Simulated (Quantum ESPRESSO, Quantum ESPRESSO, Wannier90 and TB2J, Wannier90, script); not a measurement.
## TB2J couplings of NaVS2 against self-consistent energies

How well do couplings taken about one state of NaVS2 predict the energy of another order?

Method: PBE, plane waves, collinear spins, in Quantum ESPRESSO, Wannier90 and TB2J.

**1. Starting point**

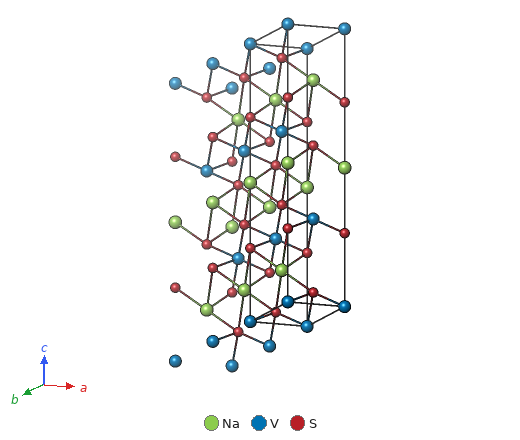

The starting structure, seen from a free direction (sodium green, vanadium blue, sulfur red). 1×3×1 cells are drawn. This picture shows the conventional cell, with its axes. Bonds to atoms that aren't drawn are left out. Some periodic images of atoms are drawn too.

The cell is taken from the Materials Project. The cell comes from a database of computed structures and need not be a phase that has been made.

**2. The magnetic state**

Isotropic couplings come from the two spin channels of a collinear state, so this run has no spin–orbit coupling. It also sets the energy scale for the windows.

Starting order: parallel moments.

scf.in

```
&control
  calculation = 'scf', prefix = 'w', outdir = './tmp', pseudo_dir = './pseudo'
/
&system
  ibrav = 0, nat = 4, ntyp = 3
  ecutwfc = 75
  occupations = 'smearing', smearing = 'fd', degauss = 0.003675
  nbnd = 25
  nspin = 2
  starting_magnetization(2) = 0.231
/
&electrons
  conv_thr = 1e-09, mixing_beta = 0.4, mixing_mode = 'plain', electron_maxstep = 100
/
CELL_PARAMETERS angstrom
 1.79930101 1.03882692 6.46105470
 -1.79930101 1.03882692 6.46105470
 0.00000000 -2.07765385 6.46105470
ATOMIC_SPECIES
 Na 1.0 Na.upf
 V 1.0 V.upf
 S 1.0 S.upf
ATOMIC_POSITIONS crystal
 Na 0.50000000 0.50000000 0.50000000
 V 0.00000000 0.00000000 0.00000000
 S 0.26437887 0.26437887 0.26437887
 S 0.73562113 0.73562113 0.73562113
K_POINTS automatic
 7 7 7 0 0 0
```

The run is started by

```console
> OMP_NUM_THREADS=1 mpirun -n 4 pw.x -nk 4 -in scf.in > scf.out
```

Log:

```text
[excerpt: banner, timings and solver notes left out]
Program PWSCF v.7.5 starts
     bravais-lattice index     =            0
     lattice parameter (alat)  =      12.8254  a.u.
     unit-cell volume          =     488.9881 (a.u.)^3
     number of atoms/cell      =            4
     number of atomic types    =            3
     number of electrons       =        34.00
     number of Kohn-Sham states=           25
     kinetic-energy cutoff     =      75.0000  Ry
     charge density cutoff     =     300.0000  Ry
     scf convergence threshold =      1.0E-09
     mixing beta               =       0.4000
     number of iterations used =            8  plain     mixing
     Exchange-correlation= PBE
                           (   1   4   3   4   0   0   0)
     celldm(1)=  12.825363  celldm(2)=   0.000000  celldm(3)=   0.000000
     celldm(4)=   0.000000  celldm(5)=   0.000000  celldm(6)=   0.000000
     crystal axes: (cart. coord. in units of alat)
               a(1) = (   0.265114   0.153064   0.951991 )
               a(2) = (  -0.265114   0.153064   0.951991 )
               a(3) = (   0.000000  -0.306128   0.951991 )
     reciprocal axes: (cart. coord. in units 2 pi/alat)
               b(1) = (  1.885980  1.088871  0.350144 )
               b(2) = ( -1.885980  1.088871  0.350144 )
               b(3) = (  0.000000 -2.177742  0.350144 )
     PseudoPot. # 1 for Na read from file:
     ./pseudo/Na.upf
     Pseudo is Norm-conserving, Zval =  9.0
     Generated using ONCVPSP code by D. R. Hamann
     PseudoPot. # 2 for V  read from file:
     ./pseudo/V.upf
     Pseudo is Norm-conserving + core correction, Zval = 13.0
     Generated using ONCVPSP code by D. R. Hamann
     PseudoPot. # 3 for S  read from file:
     ./pseudo/S.upf
     Pseudo is Norm-conserving + core correction, Zval =  6.0
     Generated using ONCVPSP code by D. R. Hamann
     atomic species   valence    mass     pseudopotential
     Na                9.00     1.00000     Na( 1.00)
     V                13.00     1.00000     V ( 1.00)
     S                 6.00     1.00000     S ( 1.00)
     Starting magnetic structure
     atomic species   magnetization
     Na              0.000
     V               0.231
     S               0.000
[... cut ...]
          k =-0.2694 1.4000 0.1501 (  5359 PWs)   bands (ev):
   -55.3792 -43.9670 -29.2950 -29.2087 -29.1869 -15.9318 -15.9076 -15.8962
    -4.8534  -4.5015   3.0369   3.4182   4.6549   4.8460   5.1846   5.7827
     9.0566   9.7625  10.0012  10.6627  10.7936  13.0261  13.9311  14.9795
    15.2466
          k = 1.3471 0.7778-0.2001 (  5363 PWs)   bands (ev):
   -55.3799 -43.9676 -29.2970 -29.2009 -29.1807 -15.9233 -15.9009 -15.8994
    -5.1837  -4.5988   3.2875   3.6713   4.6741   5.0121   5.9034   5.9063
     8.7958   9.9354   9.9554  10.4377  10.8538  13.0165  14.1663  14.6169
    15.6842
          k = 0.0000 0.0000 0.4502 (  5383 PWs)   bands (ev):
   -55.3817 -43.9690 -29.3015 -29.1745 -29.1745 -15.9070 -15.8944 -15.8944
    -5.8185  -4.8302   3.3577   4.9074   4.9074   5.0420   6.8808   6.8808
     9.1430   9.1430   9.6721  11.0875  11.0875  12.8923  13.2678  14.3005
    15.9954
          k = 0.0000 1.8666 0.1501 (  5385 PWs)   bands (ev):
   -55.3811 -43.9686 -29.3001 -29.1827 -29.1764 -15.9047 -15.9033 -15.8964
    -5.6354  -4.7645   3.5783   4.0412   4.9435   5.7148   5.8562   6.4922
     9.1177   9.5361   9.9320  10.3807  10.9160  13.4595  14.0242  14.9117
    15.8145
     the Fermi energy is     7.8696 ev
!    total energy              =    -283.50192707 Ry
     estimated scf accuracy    <          7.5E-10 Ry
     smearing contrib. (-TS)   =      -0.00305135 Ry
     internal energy E=F+TS    =    -283.49887572 Ry
     The total energy is F=E-TS. E is the sum of the following terms:
     one-electron contribution =    -149.18767155 Ry
     hartree contribution      =      85.53767632 Ry
     xc contribution           =     -49.52213470 Ry
     ewald contribution        =    -170.32674579 Ry
     total magnetization       =     2.00 Bohr mag/cell
     absolute magnetization    =     2.29 Bohr mag/cell
     convergence has been achieved in  13 iterations
     XML data file, charge density, pseudopotentials, collected wavefunctions
     Called by init_run:
     Called by electrons:
     Called by c_bands:
     Called by *egterg:
     Called by h_psi:
                                        0.00s GPU  (    1114 calls)
     General routines
     Parallel routines
=------------------------------------------------------------------------------=
   JOB DONE.
=------------------------------------------------------------------------------=
=------------------------------------------------------------------------------=
   JOB DONE.
=------------------------------------------------------------------------------=
```

It took 1.9 min on 4 MPI ranks of Intel Xeon Platinum 8559C (Emerald Rapids), shared host; 7.8 min of CPU time.

Read from the output:

```yaml
fermi_energy: 7.870 eV
magnetization: 2 μB
absolute_magnetization: 2.29 μB
```

Spin moment in the sphere by atom:

```tsv
atom	spin moment in the sphere (μB)
Na1	0.00
V2	1.77
S3	-0.05
S4	-0.05
```

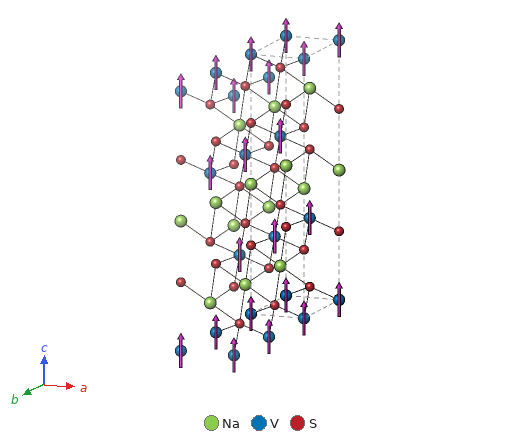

Spin moment in the sphere as arrows, the longest 1.77 μB. Up and down stand for the sign. Arrows give size and sign along the axis of quantisation, drawn up and down the page. Bonds to atoms that aren't drawn are left out. 1×3×1 conventional cells are drawn. Some periodic images of atoms are drawn too.

The run ends ferromagnetic, in the typed pattern.

**3. Non-self-consistent run**

This interface needs every point of a uniform mesh, without symmetry, and many empty states for the outer window.

nscf.in

```
&control
  calculation = 'nscf', prefix = 'w', outdir = './tmp', pseudo_dir = './pseudo', verbosity = 'low'
/
&system
  ibrav = 0, nat = 4, ntyp = 3
  ecutwfc = 75
  occupations = 'smearing', smearing = 'fd', degauss = 0.003675
  nbnd = 31
  nspin = 2
  starting_magnetization(2) = 0.231
  nosym = .true., noinv = .true.
/
&electrons
  conv_thr = 1e-09, mixing_beta = 0.4, mixing_mode = 'plain', electron_maxstep = 100, diago_full_acc = .true.
/
CELL_PARAMETERS angstrom
 1.79930101 1.03882692 6.46105470
 -1.79930101 1.03882692 6.46105470
 0.00000000 -2.07765385 6.46105470
ATOMIC_SPECIES
 Na 1.0 Na.upf
 V 1.0 V.upf
 S 1.0 S.upf
ATOMIC_POSITIONS crystal
 Na 0.50000000 0.50000000 0.50000000
 V 0.00000000 0.00000000 0.00000000
 S 0.26437887 0.26437887 0.26437887
 S 0.73562113 0.73562113 0.73562113
K_POINTS crystal
125
 0.0000000000 0.0000000000 0.0000000000 0.00800000
 0.0000000000 0.0000000000 0.2000000000 0.00800000
 0.0000000000 0.0000000000 0.4000000000 0.00800000
 ... (the rest of the uniform mesh)
```

The run is started by

```console
> OMP_NUM_THREADS=1 mpirun -n 4 pw.x -nk 4 -in nscf.in > nscf.out
```

Log:

```text
[excerpt: banner, timings and solver notes left out]
[banner, memory and clock lines left out]
     bravais-lattice index     =            0
     lattice parameter (alat)  =      12.8254  a.u.
     unit-cell volume          =     488.9881 (a.u.)^3
     number of atoms/cell      =            4
     number of atomic types    =            3
     number of electrons       =        34.00
     number of Kohn-Sham states=           31
     kinetic-energy cutoff     =      75.0000  Ry
     charge density cutoff     =     300.0000  Ry
[...]
new r_m :   0.1502 (alat units)  1.9257 (a.u.) for type    3
     The potential is recalculated from file :
     ./tmp/w.save/charge-density
     Starting wfcs are   23 randomized atomic wfcs +    8 random wfcs
     Band Structure Calculation
     End of band structure calculation
     Number of k-points >= 100: set verbosity='high' to print the bands.
     the Fermi energy is     7.8752 ev
     (compare with:     7.8696 eV, computed in scf)
     XML data file, pseudopotentials, collected wavefunctions
                                        0.00s GPU  (    3117 calls)
                                        0.00s GPU  (    3117 calls)
```

Wall time 4.2 min (4 MPI ranks).

**4. The interface to Wannier90, spin up**

Overlaps and projections are written for Wannier90; the same call with spin_component = 'down' serves the other channel.

pw2wan.in

```
&inputpp
  outdir = './tmp', prefix = 'w', seedname = 'w_up'
  write_mmn = .true., write_amn = .true., spin_component = 'up'
/
```

The run is started by

```console
> OMP_NUM_THREADS=1 mpirun -n 4 pw2wannier90.x -in pw2wan.in > pw2wannier90_up.out
```

Log:

```text
[excerpt: banner, timings and solver notes left out]
[banner, memory and clock lines left out]
     Reading nscf_save data
     ./tmp/w.save/
     IMPORTANT: XC functional enforced from input :
     Exchange-correlation= PBE
                           (   1   4   3   4   0   0   0)
     Any further DFT definition will be discarded
     Please, verify this is what you really want
     Reading collected, re-writing distributed wavefunctions
      Spin CASE ( up )
  Wannier mode is: standalone
  -----------------
  *** Reading nnkp
  -----------------
[...]
[... cut ...]
   -0.000000   -0.000000    2.100910  1  2  1    1.000000
   -0.000000   -0.000000    2.100910  1  3  1    1.000000
  Reading data about k-point neighbours
  All neighbours are found
  Opening pp-files
  *** Compute  A projections
  Number of local k points =      250
  AMN calculated
  ---------------
  *** Compute  M
  ---------------
  Number of local k points =      250
  MMN calculated
  *** Orbital terms are not computed
  *** SHC terms are not computed
  ----------------
  *** Write bands
  ----------------
  *** Plot info is not printed
  *** Parity info is not printed
  ------------
  *** Stop pp
  ------------
     Internal routines:
     Internal routines:
```

Elapsed: 24 s, on 4 MPI ranks; 95 s of CPU time.

**5. Wannier90, spin up**

Wannier90 first disentangles the subspace, then fixes the gauge.

w_up.win

```
num_wann = 14
num_bands = 23
exclude_bands = 1-8
dis_win_max = 18.52
dis_froz_max = 10.87
dis_num_iter = 200
dis_conv_tol = 1e-7
dis_mix_ratio = 0.8
num_iter = 100
conv_tol = 1e-6
conv_window = 4
num_print_cycles = 50
guiding_centres = true
write_hr = true
write_xyz = true
begin projections
f=0.000000,0.000000,0.000000:s;d
f=0.264379,0.264379,0.264379:s;p
f=0.735621,0.735621,0.735621:s;p
end projections
begin unit_cell_cart
ang
 1.79930101 1.03882692 6.46105470
 -1.79930101 1.03882692 6.46105470
 0.00000000 -2.07765385 6.46105470
end unit_cell_cart
begin atoms_frac
Na 0.50000000 0.50000000 0.50000000
V 0.00000000 0.00000000 0.00000000
S 0.26437887 0.26437887 0.26437887
S 0.73562113 0.73562113 0.73562113
end atoms_frac
mp_grid = 5 5 5
begin kpoints
 0.0000000000 0.0000000000 0.0000000000
 0.0000000000 0.0000000000 0.2000000000
 0.0000000000 0.0000000000 0.4000000000
 ... (the rest of the uniform mesh)
end kpoints
```

The run is started by

```console
> OMP_NUM_THREADS=1 mpirun -n 4 wannier90.x w_up > wannier90_up.out
```

Log:

```text
[excerpt: banners, tables of k-points and intermediate centres left out]
                                    SYSTEM
                                    ------
                              Lattice Vectors (Ang)
                    a_1     1.799301   1.038827   6.461055
                    a_2    -1.799301   1.038827   6.461055
                    a_3     0.000000  -2.077654   6.461055
                   Unit Cell Volume:      72.46056  (Ang^3)
                        Reciprocal-Space Vectors (Ang^-1)
                    b_1     1.746007   1.008058   0.324157
[...]
 All done: wannier90 exiting
```

Read from the output:

| Quantity | Value |
| --- | --- |
| gauge-invariant spread | 17.78 Å² |
| diagonal spread | 0.01188 Å² |
| off-diagonal spread | 3.130 Å² |
| total spread | 20.92 Å² |

Interpolated by postw90 (geninterp) along a path through the zone, the model misses the run's bands near the Fermi energy by 7.2 meV r.m.s. (38 meV at most).

**6. Wannier90, spin down**

w_dn.win is the same file as w_up.win; the overlaps are those of the other spin channel.

The run is started by

```console
> OMP_NUM_THREADS=1 mpirun -n 4 wannier90.x w_dn > wannier90_dn.out
```

Log:

```text
[excerpt: banners, tables of k-points and intermediate centres left out]
                                    SYSTEM
                                    ------
                              Lattice Vectors (Ang)
                    a_1     1.799301   1.038827   6.461055
                    a_2    -1.799301   1.038827   6.461055
                    a_3     0.000000  -2.077654   6.461055
                   Unit Cell Volume:      72.46056  (Ang^3)
                        Reciprocal-Space Vectors (Ang^-1)
                    b_1     1.746007   1.008058   0.324157
[...]
 All done: wannier90 exiting
```

Numbers from this step:

- gauge-invariant spread: 19.38 Å²
- diagonal spread: 0.01312 Å²
- off-diagonal spread: 3.457 Å²
- total spread: 22.85 Å²

Interpolated by postw90 (geninterp) along a path through the zone, the model misses the run's bands near the Fermi energy by 8 meV r.m.s. (48 meV at most).

(Part 1 of 2 ends here.)

[Logs and program files are shortened in this print: banners, set-up blocks, solver, clock and traceback lines can be left out without a mark of their own.]

[Logs are printed without paths, hosts, clocks, repeated set-up lines and the standing remarks that a program may print on its own settings, such as how far it seeks lower states.]

[Hosts, paths, dates, database ids (printed as entryN), source tags and the programs' standing remarks are cut or masked in the printed files.]

[Where a cell is said to come from a database of computed structures, the database is the Materials Project.]

[Lattice constants of own cells that a recipe calls measured were typed without a cited source.]
